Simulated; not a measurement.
# Tc of Tc (P6_3/mmc) from its phonons

What Tc do the phonons of Tc (P6_3/mmc) give, and how does it depend on μ*? The cell shown first is the database's, unrelaxed.

Calculated with an electronic-structure code; DFT PBE, scalar-relativistic, plane waves, PAW, in the first sound run; inputs show where later runs differ.

**1. The structure**

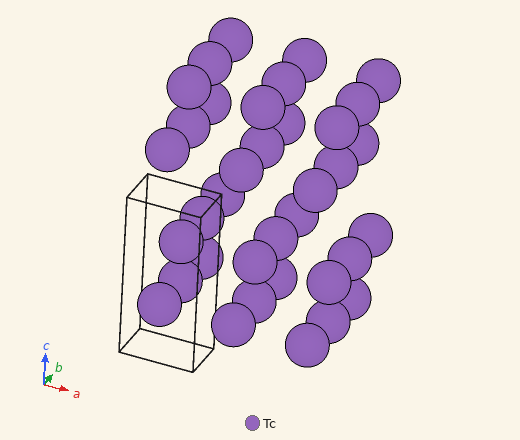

Start, viewed from a free direction; technetium purple. 3×3×2 cells are drawn.

**2. Resistivity: the database cell, unrelaxed**

The run that gives the couplings also evaluates McMillan's and Allen and Dynes's formulas and, where asked, the Eliashberg equations, over a range of μ*.

Contents of input.yaml:

```yaml
crystal:
  lattice:
    - [2.74, 0.0, 0.0]
    - [-1.37, 2.3729096064, 0.0]
    - [0.0, 0.0, 4.398]
  atoms:
    - { symbol: Tc, position: [0.3333333333, 0.6666666667, 0.25] }
    - { symbol: Tc, position: [0.6666666667, 0.3333333333, 0.75] }
kpoints:
  mp_grid: { grid: [18, 18, 9] }
hamiltonian:
  xc: pbe
scf:
  occupations: { method: methfessel_paxton, width: 0.2 }
output:
  eigenvalues: true
phonons:
  method: dfpt
  qmesh: [6, 6, 3]
  temperatures: { t_max: 1000, t_step: 50 }
  qpath:
    path:
      - [[0.0, 0.0, 0.0], [0.5, 0.0, 0.0], [0.33333333, 0.33333333, 0.0], [0.0, 0.0, 0.0], [0.0, 0.0, 0.5], [0.5, 0.0, 0.5], [0.33333333, 0.33333333, 0.5], [0.0, 0.0, 0.5]]
      - [[0.5, 0.0, 0.5], [0.5, 0.0, 0.0]]
    npoints: 6
  electrical_resistivity:
    mesh: [24, 24, 12]
    temperatures: [20.0, 50.0, 80.0, 100.0, 150.0, 200.0, 273.0, 300.0, 400.0, 500.0, 600.0, 800.0]
  superconductivity: { mesh: [24, 24, 12], eliashberg_equations: false }
  masses: [{ species: Tc, mass: 97.907 }]
```

On the command line:

```console
$ dft run input.yaml --threads 16 --pin off --max-ram 92160MiB --backend cuda --events-out ev --progress --plain --runs-dir out --max-vram 78GiB
```

Numbers of over 12 decimals in the logs are rounded to 6 here.

The program printed:

```text
Engine: dft, aarch64-unknown-linux-gnu
Pseudopotentials: kind: paw
Pseudopotential: Tc, paw, valence charge 15, recommended cutoff 500 eV (normal), Tc.paw
Functional definition: PBE
  parameter kappa = 0.804
  parameter beta = 0.066725
  exchange = pbe_x(kappa = kappa, mu = beta*pi^2/3)
  correlation = pbe_c(beta = beta)
[...]
Crystal: 2 atoms, lattice volume = 28.595 Å³
Basis set: ecut = 500 eV, 713 PW (Γ), exchange–correlation on 40×40×72 points (8 copies of the dense FFT grid, shifted against one another)
Bands: 19, of which v1, the nominal top of the filled ones, is band 15 counted from 1 (14 counted from 0)
Symmetry: 24 space group operations
k-points: 185 of 2916
Non-local potential: Tc, projectors of the file, l = 0: 3, l = 1: 3, l = 2: 2, l = 3: 2
PAW form: soft (Blöchl's): semilocal exchange-correlation on the pseudo side does not see the compensation charge
PAW one-centre angular grid: Tc, 590 points (default); XC on 64 Gauss nodes
Initial density: superposition of atomic densities (chi_scale 0.1, normalization cell)
Initial wavefunctions: pseudopotential atomic-orbital guess
[...]
Functional: x = pbe(κ = 0.804, μ = 0.219515), c = pbe(β = 0.066725)
SCF iter   1: F=—  HF=-10796.381951 eV  |F-HF|=—  |Δ(HF+E_count)|=         —  Δρ=5.52e-2  dr2=8.47e-1  ethr=3.10e-3  ⟨swp⟩=4.8  Hψ=14971  notcnv=0
preconditioner: auto → none  [metal: Δε(μ)=0.009 eV  Ē_g=5.228 eV  σ=0.200 eV  W_gap=0.04  n_scr=8 (ndim 8)  ℏωp=26.0 eV  f_vac=0.000  D(μ)=1.91/eV (n_scr^D=22)  sad-step TF]
SCF iter   2: F=—  HF=-10796.161441 eV  |F-HF|=—  |Δ(HF+E_count)|=   2.21e-1  S|Δr|=    0.00e0  Δρ=2.87e-2  dr2=2.24e-1  ethr=2.82e-3  ⟨swp⟩=2.0  Hψ=5678  notcnv=0
[...]
SCF iter   8: F=-10796.087301 eV  HF=-10796.087301 eV  |F-HF|=0.00e0  |Δ(HF+E_count)|=  3.09e-11  S|Δr|=    0.00e0  Δρ=2.66e-8  dr2=1.03e-13  ethr=1.00e-12  ⟨swp⟩=5.0  Hψ=14168  notcnv=0
the search or the solves at the SCF's close seem to have found levels that the self-consistency loop had missed (the run counts 1). By its estimate they hold under 1e-12 electrons; where the run keeps them, the occupations were computed again with them
SCF 1 converged in 8 iterations: F = -10796.087301 eV  dr2 = 1.03e-13
  greatest PAW one-centre occupation: 0.990 electrons in one spin orbital (limit 2), on the Tc atom at site 1 (counted from 0), in its partial waves of l = 0
[...]
NSCF: frozen V_eff on 185 k-points, pencils in batches of 32, up to order 76
[...]
NSCF: frozen V_eff on 185 k-points
[...]
DFPT response loops at q = (0, 0, 0) (fractional): preconditioner auto → Kerker (q_TF=auto, 2.750 Å⁻¹) (partly filled bands, converged f_vac=0.000); β = 1.00, the filter's whole step (`scf.mixing.beta` (0.50) is not read by the response loops under this deck's `scf.mixing.preconditioner`; to damp them name `kerker` or `kerker_dos`, under which they read `scf.mixing.beta`, and type it under 1.00, their step now; both keys bind the ground state too); Anderson in place of MSR1; while a model of the screening serves, it and β = 1 on shorter waves in the place of filter and β
[...]
NSCF: frozen V_eff on 185 k-points
[...]
DFPT response loops at q = (0, 0, 0.333333) (fractional): mixed as the last ones told, above
[...]
DFPT response loops at q = (0, 0.166667, 0) (fractional): mixed as the last ones told, above
[...]
DFPT response loops at q = (0, 0.166667, 0.333333) (fractional): mixed as the last ones told, above
[...]
DFPT response loops at q = (0, 0.333333, 0) (fractional): mixed as the last ones told, above
[...]
DFPT response loops at q = (0, 0.333333, 0.333333) (fractional): mixed as the last ones told, above
[...]
DFPT response loops at q = (0, -0.5, 0) (fractional): mixed as the last ones told, above
[...]
DFPT response loops at q = (0, -0.5, 0.333333) (fractional): mixed as the last ones told, above
[...]
DFPT response loops at q = (0.166667, 0.166667, 0) (fractional): mixed as the last ones told, above
[...]
DFPT response loops at q = (0.166667, 0.166667, 0.333333) (fractional): mixed as the last ones told, above
[...]
SCF 2 converged in 8 iterations: F = -10796.087301 eV  dr2 = 9.44e-14
[...]
SCF converged after 8 iterations
[...]
Hall coefficient in a weak field at 50 K (a third of the trace): 1.888e-10 m³/C (as a tensor it moves by 3.0 % between the two finest meshes); by each state's relaxation time: 1.937e-10 m³/C; by a constant relaxation time: 1.232e-10 m³/C
  mean free path at 80 K (of a tensor a third of its trace): 30.4 nm by what each carries, 23.3 by the Fermi surface alone
  Hall coefficient in a weak field at 80 K (a third of the trace): 1.764e-10 m³/C (as a tensor it moves by 1.7 % between the two finest meshes); by each state's relaxation time: 1.750e-10 m³/C; by a constant relaxation time: 1.230e-10 m³/C
  mean free path at 100 K (of a tensor a third of its trace): 18.8 nm by what each carries, 14.8 by the Fermi surface alone
  Hall coefficient in a weak field at 100 K (a third of the trace): 1.736e-10 m³/C (as a tensor it moves by 1.4 % between the two finest meshes); by each state's relaxation time: 1.698e-10 m³/C; by a constant relaxation time: 1.229e-10 m³/C
  mean free path at 150 K (of a tensor a third of its trace): 9.52 nm by what each carries, 7.73 by the Fermi surface alone
  Hall coefficient in a weak field at 150 K (a third of the trace): 1.708e-10 m³/C (as a tensor it moves by 1.3 % between the two finest meshes); by each state's relaxation time: 1.646e-10 m³/C; by a constant relaxation time: 1.228e-10 m³/C
  mean free path at 200 K (of a tensor a third of its trace): 6.46 nm by what each carries, 5.31 by the Fermi surface alone
  Hall coefficient in a weak field at 200 K (a third of the trace): 1.699e-10 m³/C (as a tensor it moves by 1.3 % between the two finest meshes); by each state's relaxation time: 1.631e-10 m³/C; by a constant relaxation time: 1.227e-10 m³/C
  mean free path at 273 K (of a tensor a third of its trace): 4.45 nm by what each carries, 3.68 by the Fermi surface alone
  Hall coefficient in a weak field at 273 K (a third of the trace): 1.695e-10 m³/C (as a tensor it moves by 1.3 % between the two finest meshes); by each state's relaxation time: 1.624e-10 m³/C; by a constant relaxation time: 1.227e-10 m³/C
  mean free path at 300 K (of a tensor a third of its trace): 4.00 nm by what each carries, 3.31 by the Fermi surface alone
  Hall coefficient in a weak field at 300 K (a third of the trace): 1.694e-10 m³/C (as a tensor it moves by 1.3 % between the two finest meshes); by each state's relaxation time: 1.622e-10 m³/C; by a constant relaxation time: 1.227e-10 m³/C
  mean free path at 400 K (of a tensor a third of its trace): 2.91 nm by what each carries, 2.42 by the Fermi surface alone
  Hall coefficient in a weak field at 400 K (a third of the trace): 1.692e-10 m³/C (as a tensor it moves by 1.3 % between the two finest meshes); by each state's relaxation time: 1.618e-10 m³/C; by a constant relaxation time: 1.227e-10 m³/C
  mean free path at 500 K (of a tensor a third of its trace): 2.29 nm by what each carries, 1.91 by the Fermi surface alone
  Hall coefficient in a weak field at 500 K (a third of the trace): 1.689e-10 m³/C (as a tensor it moves by 1.3 % between the two finest meshes); by each state's relaxation time: 1.615e-10 m³/C; by a constant relaxation time: 1.226e-10 m³/C
  mean free path at 600 K (of a tensor a third of its trace): 1.88 nm by what each carries, 1.57 by the Fermi surface alone
  Hall coefficient in a weak field at 600 K (a third of the trace): 1.685e-10 m³/C (as a tensor it moves by 1.4 % between the two finest meshes); by each state's relaxation time: 1.611e-10 m³/C; by a constant relaxation time: 1.224e-10 m³/C
  mean free path at 800 K (of a tensor a third of its trace): 1.39 nm by what each carries, 1.16 by the Fermi surface alone
  Hall coefficient in a weak field at 800 K (a third of the trace): 1.675e-10 m³/C (as a tensor it moves by 1.4 % between the two finest meshes); by each state's relaxation time: 1.600e-10 m³/C; by a constant relaxation time: 1.217e-10 m³/C
  the resistivity times a path that all electrons share, by the Fermi surface of the deck's mesh alone (a third of the trace): 5.115e-16 Ω·m²
  not converged in the mesh (λ; λ_tr; the resistivity at 20 K by 25.66 %; the resistivity at 50 K by 21.83 %; the resistivity at 80 K by 17.75 %; the resistivity at 100 K by 16.50 %; the resistivity at 150 K by 15.11 %; the resistivity at 200 K by 14.50 %; the resistivity at 273 K by 13.85 %; the resistivity at 300 K by 13.63 %; the resistivity at 400 K by 12.85 %; the resistivity at 500 K by 12.16 %; the resistivity [...]
  vibrations of 108 cells: unjudged by the run; compare a larger repeat
  the changes of the potential over all sites missed a rigid shift's by 0.00 % (the site terms' by 0.00 %)
  at the force constants' own smearing the fine mesh and the k-points of their solves give squared frequencies that differ by 87.9 % of the larger at the most, at (0, 0, 0)
--- Superconductivity: potentials and phonons of a 6×6×3 supercell ---
  pairing by harmonic phonons, in the closed forms alone; spin fluctuations are left out, and so is spin–orbit coupling
           mesh         λ    ħω_log (meV)  μ* declared at (meV)
       24×24×12    0.9536          15.840               18.446
        12×12×6    1.0875          14.058               17.888
          6×6×3    0.8963          13.446               17.861
  λ by the species' shares of the modes' patterns: Tc 0.9536
  transition temperature on the deck's mesh (K), isotropic and anisotropic, restricted to the Fermi surface (FSR) and over the full bandwidth (FBW), and the last with the density of states resolved in a narrower window:
        μ*   McMillan   Allen–Dynes      iso. FSR      iso. FBW    aniso. FSR    aniso. FBW  narrow window
      0.08     13.102        13.961             -             -             -             -              -
      0.10     11.873        12.580             -             -             -             -              -
      0.12     10.671        11.252             -             -             -             -              -
      0.13     10.082        10.608             -             -             -             -              -
      0.14      9.502         9.977             -             -             -             -              -
      0.16      8.372         8.759             -             -             -             -              -
      0.20      6.257         6.507             -             -             -             -              -
  not judged without the Eliashberg equations: between neighbouring meshes, the two finest first, λ moves by 14.04 % and 17.58 %
  vibrations of 108 cells: unjudged by the run; compare a larger repeat
  the changes of the potential over all sites missed a rigid shift's by 0.00 % (the site terms' by 0.00 %)
  at the force constants' own smearing the fine mesh and the k-points of their solves give squared frequencies that differ by 87.9 % of the larger at the most, at (0, 0, 0)
```

It took 2.1 min on 1 × NVIDIA GB200 with 16 threads of Arm Neoverse V2, shared host; peak memory 6.3 GiB; 21 min of CPU time.

This step gave:

```
volume per atom                                                                : 14.30 Å³/atom
metallic on mesh                                                               : yes
gap on the k-mesh                                                              : 0 eV
zero point energy                                                              : 0.06024 eV/cell
share of imaginary modes in the plain interpolation between solved wavevectors : 0
highest frequency, solved or plainly interpolated                              : 235.2 cm⁻¹
Debye temperature (second moment)                                              : 311 K
resistivity at 300 K                                                           : 15.36 μΩ cm, mean of the axes
coupling constant λ                                                            : 0.9536
density of states at the Fermi level                                           : 0.9153 states/eV a spin and cell
log mean phonon energy ħω_log                                                  : 15.84 meV
transport coupling constant λ_tr                                               : 0.8334, 0.8334, 1.023 (xx, yy, zz)
Drude plasma energy                                                            : 7.481, 7.481, 9.264 eV (xx, yy, zz)
resistivity times mean free path                                               : 5.751, 5.751, 3.845 × 10⁻¹⁶ Ω m² (xx, yy, zz)
second-moment phonon energy ħω₂                                                : 18.45 meV
coupling λ by branch                                                           : 0.218, 0.182, 0.2, 0.165, 0.0997, 0.0895 (branches by rank of frequency)
```

Transition temperatures:

```csv
μ*,McMillan Tc (K),Allen–Dynes Tc (K)
0.08,13.1,14
0.1,11.9,12.6
0.12,10.7,11.3
0.13,10.1,10.6
0.14,9.5,9.98
0.16,8.37,8.76
0.2,6.26,6.51
```

**3. Resistivity: PseudoDojo files**

Another set of potentials is tried, at its own relaxed cell, which can differ from that of the runs before.

This step: DFT PBE, scalar-relativistic, plane waves, PseudoDojo norm-conserving pseudopotentials.

Changes to input.yaml since step 2:

```diff
@@ -2,5 +2,5 @@
   lattice:
-    - [2.74, 0.0, 0.0]
-    - [-1.37, 2.3729096064, 0.0]
-    - [0.0, 0.0, 4.398]
+    - [2.7518062937, 0.0, 0.0]
+    - [-1.3759031469, 2.3831341567, 0.0]
+    - [0.0, 0.0, 4.4048619972]
   atoms:
@@ -12,2 +12,3 @@
   xc: pbe
+  pseudopotentials: { kind: nc, accuracy: standard }
 scf:
```

The program printed:

```text
[...]
Crystal: 2 atoms, lattice volume = 28.887 Å³
Basis set: ecut = 1142.878222 eV, 2551 PW (Γ), exchange–correlation on 64×64×100 points (8 copies of the dense FFT grid, shifted against one another)
Bands: 19, of which v1, the nominal top of the filled ones, is band 15 counted from 1 (14 counted from 0)
Symmetry: 24 space group operations
k-points: 185 of 2916
[...]
SCF iter   1: F=—  HF=-4617.893104 eV  |F-HF|=—  |Δ(HF+E_count)|=         —  Δρ=5.50e-2  dr2=8.35e-1  ethr=3.10e-3  ⟨swp⟩=5.9  Hψ=16875  notcnv=0
[...]
SCF iter   2: F=—  HF=-4617.666684 eV  |F-HF|=—  |Δ(HF+E_count)|=   2.26e-1  S|Δr|=    0.00e0  Δρ=2.42e-2  dr2=1.61e-1  ethr=2.78e-3  ⟨swp⟩=2.8  Hψ=6697  notcnv=0
[...]
SCF iter   8: F=-4617.618428 eV  HF=-4617.618428 eV  |F-HF|=9.09e-13  |Δ(HF+E_count)|=  5.00e-11  S|Δr|=    0.00e0  Δρ=7.42e-8  dr2=3.96e-13  ethr=1.00e-12  ⟨swp⟩=10.9  Hψ=30379  notcnv=0
SCF 1 converged in 8 iterations: F = -4617.618428 eV  dr2 = 3.96e-13
[...]
NSCF: frozen V_eff on 185 k-points, pencils in batches of 32, up to order 76
[...]
NSCF: frozen V_eff on 185 k-points
[...]
SCF 2 converged in 8 iterations: F = -4617.618428 eV  dr2 = 3.82e-13
[...]
SCF converged after 8 iterations
[...]
vibrations of 108 cells: unjudged by the run; compare a larger repeat
[...]
--- Superconductivity: potentials and phonons of a 6×6×3 supercell ---
[...]
mesh         λ    ħω_log (meV)  μ* declared at (meV)
       24×24×12    0.9691          16.016               18.130
        12×12×6    1.0711          15.310               17.902
          6×6×3    0.8196          16.644               18.483
  λ by the species' shares of the modes' patterns: Tc 0.9691
[...]
0.08     13.569        14.450             -             -             -             -              -
      0.10     12.323        13.051             -             -             -             -              -
      0.12     11.102        11.703             -             -             -             -              -
      0.13     10.503        11.048             -             -             -             -              -
      0.14      9.913        10.407             -             -             -             -              -
      0.16      8.762         9.165             -             -             -             -              -
      0.20      6.600         6.862             -             -             -             -              -
[...]
vibrations of 108 cells: unjudged by the run; compare a larger repeat
[...]
```

Elapsed: 2.3 min, on 1 × NVIDIA GB200 with 16 threads; peak memory 6.7 GiB; 22 min of CPU time.

This step gave:

| Item | Value |
| --- | --- |
| volume per atom | 14.44 Å³/atom |
| zero point energy | 0.05897 eV/cell |
| highest frequency, solved or plainly interpolated | 229.5 cm⁻¹ |
| Debye temperature (second moment) | 305 K |
| resistivity at 300 K | 16.48 μΩ cm, mean of the axes |
| coupling constant λ | 0.9691 |
| density of states at the Fermi level | 0.9271 states/eV a spin and cell |
| log mean phonon energy ħω_log | 16.02 meV |
| transport coupling constant λ_tr | 0.8663, 0.8663, 1.005 (xx, yy, zz) |
| Drude plasma energy | 7.374, 7.374, 9.135 eV (xx, yy, zz) |
| resistivity times mean free path | 5.829, 5.829, 3.899 × 10⁻¹⁶ Ω m² (xx, yy, zz) |
| second-moment phonon energy ħω₂ | 18.13 meV |
| coupling λ by branch | 0.236, 0.193, 0.17, 0.178, 0.0988, 0.0946 (branches by rank of frequency) |

Transition temperatures:

```csv
μ*,McMillan Tc (K),Allen–Dynes Tc (K)
0.08,13.6,14.5
0.1,12.3,13.1
0.12,11.1,11.7
0.13,10.5,11
0.14,9.91,10.4
0.16,8.76,9.17
0.2,6.6,6.86
```

(Part 1 of 2 ends here.)

[Logs are printed without paths, hosts, clocks, repeated set-up lines and the standing remarks that a program may print on its own settings, such as how far it seeks lower states.]

[Hosts, paths, dates, database ids (printed as entryN), source tags and the programs' standing remarks are cut or masked in the printed files.]
